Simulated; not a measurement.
# C3H12InP: inputs that go wrong

3 inputs were typed for C3H12InP. Each is run as it stands; the log then has to tell whether the result can be used.

Computed with an electronic-structure code, Gaussian basis. Level: the settings change from run to run.

## 1. The geometry

The structure was relaxed beforehand with PBE0-D4 in a triple-zeta def2 set. In takes a core potential in def2 sets; no spin-orbit term is included.

SMILES `C[P+](C)(C)[InH3-]`, 17 atoms, charge 0, spin multiplicity 1.

Atoms are counted from 1 here; the program's logs count them from 0.

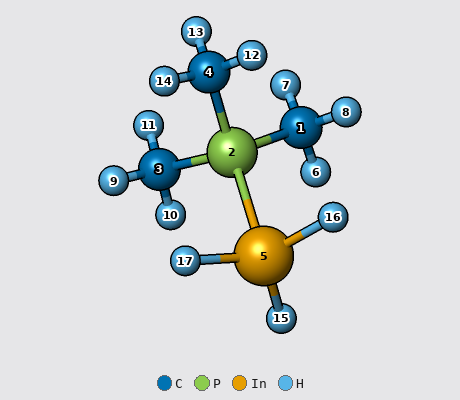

The geometry (colours as in the key); atoms are numbered from 1 in the order of the file.

## 2. Input 1

The input, in.yaml:

```yaml
crystal:
  periodic: [false, false, false]
  atoms:
    - {symbol: C, position_ang: [-0.603600, 0.351476, -1.706599]}
    - {symbol: P, position_ang: [0.032459, -0.024326, -0.045344]}
    - {symbol: C, position_ang: [1.768056, 0.512863, -0.112483]}
    - {symbol: C, position_ang: [0.139340, -1.839105, -0.020721]}
    - {symbol: In, position_ang: [-1.382342, 1.033388, 1.950833]}
    - {symbol: H, position_ang: [-0.622907, 1.433629, -1.846203]}
    - {symbol: H, position_ang: [0.011209, -0.103921, -2.486608]}
    - {symbol: H, position_ang: [-1.626875, -0.018277, -1.790277]}
    - {symbol: H, position_ang: [2.261183, 0.248031, 0.824209]}
    - {symbol: H, position_ang: [1.802824, 1.598510, -0.217434]}
    - {symbol: H, position_ang: [2.301736, 0.050685, -0.946330]}
    - {symbol: H, position_ang: [-0.867393, -2.257777, -0.066994]}
    - {symbol: H, position_ang: [0.729104, -2.220077, -0.857888]}
    - {symbol: H, position_ang: [0.595098, -2.158287, 0.918012]}
    - {symbol: H, position_ang: [-1.202932, 2.707593, 1.517669]}
    - {symbol: H, position_ang: [-2.901958, 0.260005, 1.611488]}
    - {symbol: H, position_ang: [-0.433002, 0.425581, 3.274659]}
basis:
  gaussian: {orbitals: def2-TZVP}
hamiltonian: {xc: {name: TPSS}}
output: {forces: true}
```

Run with:

```console
> dft run in.yaml --threads 4 --pin off --events-out ev --progress --plain --max-ram 11315MiB
```

What it wrote:

```text
Error: YAML parse error: error: line 23 column 19: hamiltonian.xc: no functional is named "TPSS"; the names, which are not case-sensitive, are SVWN5, SPW92, PBE, PBE0, PBEsol, revPBE, revPBE0, RPBE, rPW86-PBE, HSE06, wPBEh, LC-wPBE, HISS, HF, BLYP, B3LYP, B3LYP5, BHLYP, CAM-B3LYP, r2SCAN, r2SCANh, r2SCAN0, r2SCAN50, B97, wB97, wB97X, wB97X-V, B97M-V, wB97M-V, B2PLYP, B2GP-PLYP, PBE0-DH, PBE-QIDH
  --> <input>:23:19
   |
21 | basis:
22 |   gaussian: {orbitals: def2-TZVP}
23 | hamiltonian: {xc: {name: TPSS}}
   |                   ^ hamiltonian.xc: no functional is named "TPSS"; the names, which are not case-sensitive, are SVWN5, SPW92, PBE, PBE0, PBEsol, revPBE, revPBE0, RPBE, rPW86-PBE, HSE06, wPBEh, LC-wPBE, HISS, HF, BLYP, B3LYP, B3LYP5, BHLYP, CAM-B3LYP, r2SCAN, r2SCANh, r2SCAN0, r2SCAN50, B97, wB97, wB97X, wB97X-V, B97M-V, wB97M-V, B2PLYP, B2GP-PLYP, PBE0-DH, PBE-QIDH
24 | output: {forces: true}
   |
```

Wall time 0.05 s (4 threads of Arm Neoverse V2, shared host).

What is wrong: Refused before any calculation. The method's name isn't one that the program takes here. To mend it, name a functional that the program knows.

## 3. Input 2

The input, in.yaml:

```yaml
crystal:
  periodic: [false, false, false]
  atoms:
    - {symbol: C, position_ang: [-0.654317, 0.383836, -1.743265]}
    - {symbol: P, position_ang: [-0.007277, -0.049353, -0.041762]}
    - {symbol: C, position_ang: [1.802048, 0.497825, -0.101273]}
    - {symbol: C, position_ang: [0.145927, -1.885592, -0.019943]}
    - {symbol: In, position_ang: [-1.360774, 1.041857, 1.928674]}
    - {symbol: H, position_ang: [-0.592877, 1.392898, -1.830390]}
    - {symbol: H, position_ang: [0.007019, -0.116225, -2.515318]}
    - {symbol: H, position_ang: [-1.616411, -0.036732, -1.827866]}
    - {symbol: H, position_ang: [2.303374, 0.229557, 0.792471]}
    - {symbol: H, position_ang: [1.825691, 1.611327, -0.217992]}
    - {symbol: H, position_ang: [2.215709, 0.034123, -1.016247]}
    - {symbol: H, position_ang: [-0.867700, -2.249201, -0.115340]}
    - {symbol: H, position_ang: [0.750393, -2.256497, -0.851288]}
    - {symbol: H, position_ang: [0.589567, -2.110814, 0.920321]}
    - {symbol: H, position_ang: [-1.185958, 2.708370, 1.482274]}
    - {symbol: H, position_ang: [-2.948283, 0.294358, 1.674891]}
    - {symbol: H, position_ang: [-0.434084, 0.437860, 3.264679]}
basis:
  gaussian: {orbitals: def2-mTZVPP}
total_charge: -3
magnetization: {spin_polarized: true, initial_magnetization: 1}
hamiltonian: {xc: {name: HF}}
correlation: {method: mp2}
output: {forces: true}
```

Launched as before.

What it wrote:

```text
Functional definition: HF
  name "HF"
  cite "Fock, Z. Phys. 61, 126 (1930) doi:10.1007/BF01340294"
  parent pbe
  exchange = exact_x
  correlation = 0
1793 factors; integrals over basis functions are off by at most 1.3e-3 eV
mean field evaluation 1: about -17668.5458 eV, gradient 4.2e1 eV
mean field evaluation 2: about -17668.4769 eV, gradient 4.2e1 eV
mean field evaluation 4: about -17681.5521 eV, gradient 1.5e1 eV
mean field evaluation 8: about -17683.7966 eV, gradient 3.9e-1 eV
mean field evaluation 16: about -17683.8034 eV, gradient 3.5e-2 eV
mean field evaluation 32: about -17683.8888 eV, gradient 2.4e-6 eV
mean field evaluation 64: about -17683.8789 eV, gradient 2.5e-1 eV
mean field evaluation 96: about -17683.7478 eV, gradient 1.2e0 eV
mean field evaluation 128: about -17683.7827 eV, gradient 2.1e-1 eV
mean field evaluation 160: about -17684.0945 eV, gradient 4.9e-3 eV
mean field evaluation 192: about -17684.0941 eV, gradient 7.0e-2 eV
mean field evaluation 224: about -17683.0017 eV, gradient 4.7e0 eV
mean field evaluation 256: about -17684.0554 eV, gradient 1.5e-1 eV
mean field evaluation 288: about -17684.0928 eV, gradient 8.9e-2 eV
mean field evaluation 320: about -17682.2238 eV, gradient 4.4e0 eV
mean field evaluation 352: about -17684.0085 eV, gradient 7.5e-1 eV
mean field evaluation 384: about -17684.0647 eV, gradient 3.8e-1 eV
Error: SIGTERM received: run cancelled behind 395 evaluations of the mean field
```

It took 91 s on 4 threads of Arm Neoverse V2, shared host.

Diagnosis: Time ran out. The charge is far from anything that the molecule holds. The typed spin has to follow the charge. Its coordinates are also moved off the relaxed structure (shortest distance 1.01 Å, against 1.09 Å), and have to be restored too. It asks for charge -3; the species has 0. Fix: type the charge that the molecule really has.

## 4. Input 3

The input, in.yaml:

```yaml
crystal:
  periodic: [false, false, false]
  atoms:
    - {symbol: C, position_ang: [-0.603600, 0.351476, -1.706599]}
    - {symbol: P, position_ang: [0.032459, -0.024326, -0.045344]}
    - {symbol: C, position_ang: [1.768056, 0.512863, -0.112483]}
    - {symbol: C, position_ang: [0.139340, -1.839105, -0.020721]}
    - {symbol: In, position_ang: [-1.382342, 1.033388, 1.950833]}
    - {symbol: H, position_ang: [-0.622907, 1.433629, -1.846203]}
    - {symbol: H, position_ang: [0.011209, -0.103921, -2.486608]}
    - {symbol: H, position_ang: [-1.626875, -0.018277, -1.790277]}
    - {symbol: H, position_ang: [2.261183, 0.248031, 0.824209]}
    - {symbol: H, position_ang: [1.802824, 1.598510, -0.217434]}
    - {symbol: H, position_ang: [2.301736, 0.050685, -0.946330]}
    - {symbol: H, position_ang: [-0.867393, -2.257777, -0.066994]}
    - {symbol: H, position_ang: [0.729104, -2.220077, -0.857888]}
    - {symbol: H, position_ang: [0.595098, -2.158287, 0.918012]}
    - {symbol: H, position_ang: [-1.202932, 2.707593, 1.517669]}
    - {symbol: H, position_ang: [-2.901958, 0.260005, 1.611488]}
    - {symbol: H, position_ang: [-0.433002, 0.425581, 3.274659]}
basis:
  gaussian: {orbitals: def2-mTZVPP, fitting: {mean_field: def2-universal-jkfit}}
magnetization: {spin_polarized: true, initial_magnetization: 4}
hamiltonian: {xc: {name: wB97X-V}}
accuracy: high
```

The command is unchanged.

What it wrote:

```text
Functional definition: wB97X-V
  name "wB97X-V"
  cite "Mardirossian & Head-Gordon, Phys. Chem. Chem. Phys. 16, 9904 (2014) doi:10.1039/C3CP54374A"
  cite "Becke, J. Chem. Phys. 107, 8554 (1997) doi:10.1063/1.475007"
  cite "Vydrov & Van Voorhis, J. Chem. Phys. 133, 244103 (2010) doi:10.1063/1.3521275"
  parameter omega = 0.3/bohr
  parameter cx = 0.167
  parameter cx1 = 0.603
  parameter cx2 = 1.194
  parameter css0 = 0.556
  parameter css1 = -0.257
  parameter cos0 = 1.219
  parameter cos1 = -1.850
  parameter b = 6.0
  parameter c = 0.01
  exchange = spin_sum(e_x_unif_sr(omega)*poly(b97_u_x, 1 - cx, cx1, cx2)) + cx*exact_x_sr(omega) + exact_x_lr(omega)
  correlation = spin_sum(e_c_pw_same_spin*poly(b97_u_same, css0, css1))
      + integral(e_c_pw_opposite_spin*poly(b97_u_opposite, cos0, cos1)) + vv10(b, c)
787 factors; integrals over basis functions are off by at most 4.6e-1 eV
787 factors; integrals over basis functions are off by at most 3.8e-6 eV
mean field evaluation 1: about -17746.6449 eV, gradient 3.6e1 eV
mean field evaluation 2: about -17739.1356 eV, gradient 4.6e1 eV
mean field evaluation 4: about -17753.8183 eV, gradient 3.2e0 eV
mean field evaluation 8: about -17754.2445 eV, gradient 9.3e-1 eV
mean field evaluation 16: about -17755.0414 eV, gradient 2.1e-1 eV
Error: SIGTERM received: run cancelled behind 31 evaluations of the mean field
```

It took 92 s on 4 threads of Arm Neoverse V2, shared host.

**Diagnosis.** Time ran out. The spin is set far too high for this molecule. It asks for 4 unpaired electrons; the ground state has 0. Cure: set initial_magnetization back to that of the ground state.

## 5. Summary

| input | level | ended | cause | time |
| --- | --- | --- | --- | --- |
| 1 | TPSS/def2-TZVP | refused | the method's name isn't one that the program takes here | 0.05 s |
| 2 | MP2/def2-mTZVPP | timeout | the charge is far from anything that the molecule holds | 91 s |
| 3 | wB97X-V/def2-mTZVPP | timeout | the spin is set far too high for this molecule | 92 s |

In words: 1 refused, 2 timeout. A refusal costs next to no computing time.
